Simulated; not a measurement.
# LiCl: thermal expansion from first principles

LiCl in the cubic space group Fm3̄m, a = 4.964 Å. Computed with LDA phonons from the program in the quasi-harmonic approximation.

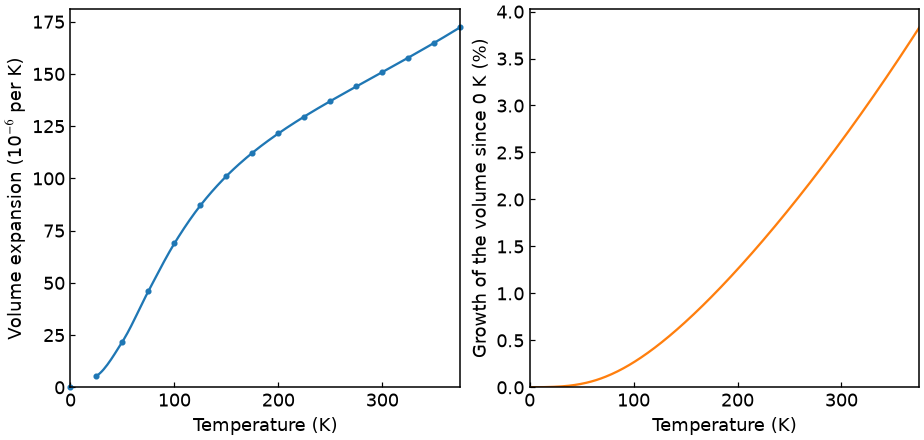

At 300 K the volume grows by 150.8 × 10⁻⁶ per kelvin, which is 50.3 × 10⁻⁶ for a length. From 0 to 375 K the volume grows by 3.83 % in all. These are quasi-harmonic values: phonons at several volumes, no other anharmonic effects.

Cost of the run (DFPT phonons, LDA, LiCl, 2 atoms, k-mesh 8×8×8, cutoff 420 eV, q-mesh 4×4×4): 25 s of wall time on 4 threads of Arm Neoverse V1, shared host.
